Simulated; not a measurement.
# Single-point calculation of Re

- system: Re (1 atom in the cell)
- method: DFT PBE, scalar-relativistic, plane waves, PAW, no spin polarisation

The structure derives from an entry of the Crystallography Open Database. It belongs to a series of runs on one base structure; here: band edges of the strained film's bulk. Figures and captions count atoms from 1; the log counts them from 0 in places.

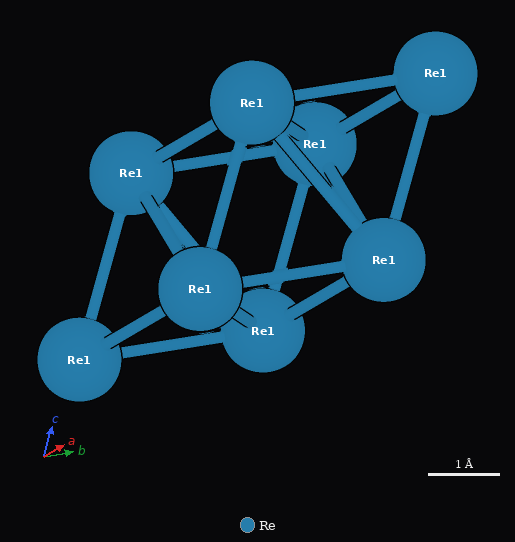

The input geometry (ball-and-stick view of the reduced cell, seen at an oblique angle; atoms are numbered from 1 in the order of the input). An atom can appear more than once, as a periodic image. Near neighbours in the periodic cell (some may lie outside the picture): Re has 12 Re at 2.75 to 2.94 Å.

**The input**
```yaml
crystal:
  lattice:
    - [2.9402049006, -1.4e-08, -0.0003782327]
    - [-1.4701024625, 2.5462921573, 0.0]
    - [1.4698318831, 0.8486078333, 2.1636845828]
  atoms:
    - { symbol: Re, position: [0.0, 0.0, 0.0] }
basis:
  ecutwfc: 420
kpoints:
  mp_grid: { grid: [12, 12, 16] }
hamiltonian:
  xc: pbe
scf:
  occupations: { method: gaussian, width: 0.1 }
output:
  forces: true
  stress: true
  eigenvalues: true
```

Launched with:
```bash
dft run input.yaml --threads 1 --pin off --max-ram 2560MiB --backend cpu --events-out ev --progress --plain --runs-dir out
```

**What the program printed**
```
Engine: dft, x86_64-unknown-linux-gnu
Pseudopotentials: kind: paw
Pseudopotential: Re, paw, valence charge 15, recommended cutoff 420 eV (normal), Re.paw
Functional definition: PBE
  parameter kappa = 0.804
  parameter beta = 0.06672455060314922
  exchange = pbe_x(kappa = kappa, mu = beta*pi^2/3)
  correlation = pbe_c(beta = beta)
Crystal: 1 atoms, lattice volume = 16.201 Å³
Basis set: ecut = 420 eV, 319 PW (Γ), exchange–correlation on 40×40×40 points (8 copies of the dense FFT grid, shifted against one another)
Bands: 12, of which v1, the nominal top of the filled ones, is band 8 counted from 1 (7 counted from 0)
Symmetry: 4 space group operations
Space group: C2/m (ITA 12), of the structure as read, at distance tolerance 2.5e-5 Å
k-points: 632 of 2304
Non-local potential: Re, projectors of the file, l = 0: 3, l = 1: 2, l = 2: 2, l = 3: 1
PAW form: soft (Blöchl's): semilocal exchange-correlation on the pseudo side does not see the compensation charge
PAW one-centre angular grid: Re, 590 points (default); XC on 64 Gauss nodes
Initial density: superposition of atomic densities (neutral atoms: chi_scale 0, normalization atom), corrected by the library's trained network
Initial wavefunctions: pseudopotential atomic-orbital guess
Functional: x = pbe(κ = 0.804, μ = 0.2195149727645171), c = pbe(β = 0.06672455060314922)
SCF iter   1: F=—  HF=-10867.810064 eV  |F-HF|=—  |Δ(HF+E_count)|=         —  Δρ=6.18e-3  dr2=1.49e-3  ethr=1.77e-3  ⟨swp⟩=5.0  Hψ=39417  notcnv=0
preconditioner: auto → none  [metal: Δε(μ)=0.009 eV  Ē_g=10.401 eV  σ=0.100 eV  W_gap=0.05  n_scr=6 (ndim 8)  ℏωp=24.4 eV  f_vac=0.000  D(μ)=0.94/eV (n_scr^D=14)  sad-step TF]
SCF iter   2: F=—  HF=-10867.810735 eV  |F-HF|=—  |Δ(HF+E_count)|=   6.71e-4  Δρ=3.55e-3  dr2=5.20e-4  ethr=9.90e-6  ⟨swp⟩=1.7  Hψ=13768  notcnv=0
SCF iter   3: F=—  HF=-10867.811056 eV  |F-HF|=—  |Δ(HF+E_count)|=   3.21e-4  Δρ=3.22e-4  dr2=6.30e-6  ethr=3.47e-6  ⟨swp⟩=2.6  Hψ=11781  notcnv=0
SCF iter   4: F=—  HF=-10867.811057 eV  |F-HF|=—  |Δ(HF+E_count)|=   8.10e-7  Δρ=8.31e-5  dr2=5.81e-7  ethr=4.20e-8  ⟨swp⟩=2.2  Hψ=11551  notcnv=0
iter 5 did not close the SCF: its close was put off for the readings that it lacked (scf_convergence_deferred on its scf_iter line)
SCF iter   5: F=-10867.811057 eV  HF=-10867.811057 eV  |F-HF|=3.11e-8  |Δ(HF+E_count)|=   3.22e-8  Δρ=2.17e-5  dr2=5.02e-8  ethr=3.87e-9  ⟨swp⟩=2.7  Hψ=11597  notcnv=0
SCF iter   6: F=-10867.811057 eV  HF=-10867.811057 eV  |F-HF|=5.75e-10  |Δ(HF+E_count)|=   1.30e-8  Δρ=3.59e-6  dr2=1.34e-9  ethr=3.35e-10  ⟨swp⟩=2.9  Hψ=29004  notcnv=0
SCF 1 converged in 6 iterations: F = -10867.811057 eV  dr2 = 1.34e-9
  greatest PAW one-centre occupation: 1.000 electrons in one spin orbital (limit 2), on the Re atom at site 0 (counted from 0), in its partial waves of l = 0
```

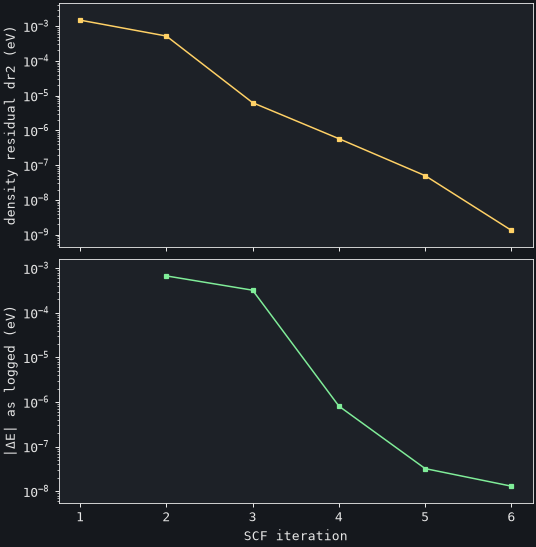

Convergence of the self-consistent field: density residual dr2 and size of the energy change against the SCF iteration. The residual falls at every step.

```
SCF converged after 6 iterations
Free energy (F): -10867.811057 eV
Harris-Foulkes:  -10867.811057 eV  (|F-HF|=5.75e-10)
Internal energy: -10867.806323 eV  (E = F + TS)
E sigma→0 (E₀):  -10867.808690 eV
Entropy (-TS):   -0.004734 eV (-4.734 meV/atom)
Fermi energy:    21.727143 eV
--- Per-component energies (eV) ---
  E_band       = -108.213348
  E_kinetic    = 536.352907
  E_local      = -841.962053  (includes V_loc(G=0)·N_el)
  E_nonlocal   = 48.846120
  E_hartree    = 296.748619
  E_xc         = -402.268301
  E_vxc        = -301.850026  (∫ρ·V_xc dr)
  E_paw        = -8658.787579  (= ΣΔE_a)
  E_vpaw       = -143.098515  (= ΣTr[D̂ρ^β])
  E_aug_tail   = -0.000076  (compensation charges beyond the density's cutoff)
  E_ewald      = -1846.735961
  E_smearing   = -0.004734  (= −TS)
  E_closure    = 0.000000  (closes the sum)
  Σ components = -10867.811057   (vs F -10867.811057, Δ=0.00e0)
--- Forces (eV/Å), atoms counted from 1 ---
  atom   1  Re     0.00000000     0.00000000     0.00000000
  max |Σ_I F_I| component: 4.93e-32 eV/Å
--- Stress (GPa, compression-positive) ---
      -30.466118      -0.126457       0.029401
       -0.126457     -30.320098       0.016975
        0.029401       0.016975       0.000815
  P = ⅓ Tr σ = -20.2618 GPa (-202.618 kbar)
--- Band table (eV; the first three rows and the last of 632) ---
  k-point 0: bands = ["-58.4268", "-19.8939", "-19.8929", "-19.6687", "12.1987", "19.2974", "19.2990", "21.2067", "22.9474", "22.9503", "34.6310", "38.9336"]
  k-point 1: bands = ["-58.4224", "-19.9019", "-19.9010", "-19.7130", "12.3926", "19.4268", "19.4282", "21.0114", "22.8129", "22.8156", "35.0305", "39.2848"]
  k-point 2: bands = ["-58.4100", "-19.9248", "-19.9237", "-19.8379", "12.9499", "19.7848", "19.7858", "20.5302", "22.4827", "22.4850", "35.9480", "38.9383"]
  k-point 631: bands = ["-58.3568", "-20.7209", "-19.9492", "-19.8245", "15.3825", "19.0742", "20.9182", "21.4396", "24.2256", "25.1828", "30.1333", "34.6667"]
```

**Results in brief**

| quantity | value |
| --- | --- |
| outcome | converged |
| space group (tolerance 0.01 Å) | R-3m (166) |
| electrons treated | 15 |
| free energy | −10867.8111 eV |
| Fermi energy | 21.727 eV |
| gap on the k-point mesh | none (metallic) |
| pressure | −20.26 GPa |
| largest force (length of the vector) | under 0.001 eV/Å |
| hardware | 1 thread of AMD EPYC (Zen 5), 32 GiB of memory available, shared host |
| wall time | 2.6 s |
| peak memory | 0.46 GiB |

**Remarks**

Spin–orbit coupling is left out, which matters for Re.
